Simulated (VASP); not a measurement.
# Bands of GaCuSe₂ along high-symmetry lines, by element

GaCuSe₂ in the tetragonal space group I4̄2d, with a = 5.594 Å and c = 11.102 Å. Computed with PBE in VASP (6 × 6 × 6 k-points). The size of the dots shows how much of each state lies on each element, as shares of the weight projected on atoms.

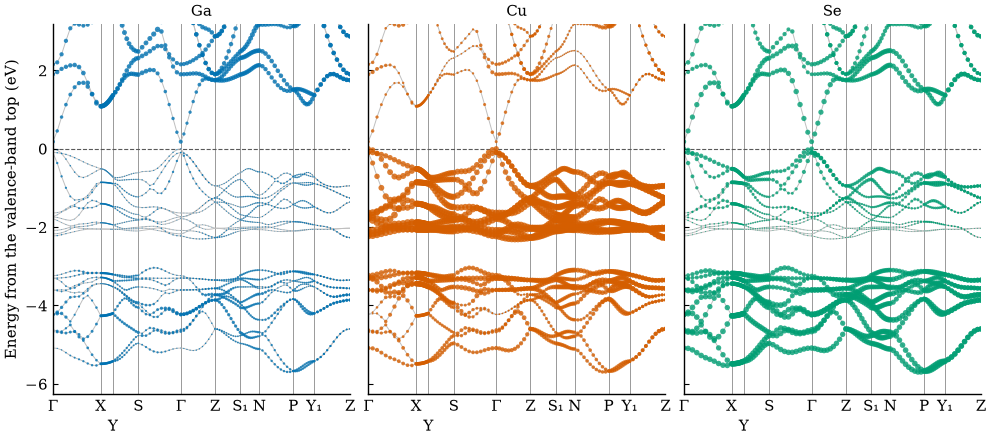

At the valence-band top, at Γ, 55 % of the weight lies on Cu, 42 % on Se and 3 % on Ga. At the conduction-band bottom, at Γ, 49 % of the weight lies on Se, 33 % on Ga and 18 % on Cu. Both band edges lie at Γ on this path. The smallest gap on the path, 0.18 eV, is a vertical one to within 0.01 eV. Gaps from PBE tend to fall short of measured ones, often by a third or more. The run leaves out spin–orbit coupling, which splits some of these bands by up to a few tenths of an eV.

Measured cost: 9.6 min on 4 MPI ranks of AMD EPYC 7R43 (Zen 3), shared host (VASP, SCF and bands, PBE+D3(BJ), GaCuSe2, 8 atoms, k-mesh 6×6×6, cutoff 400 eV).
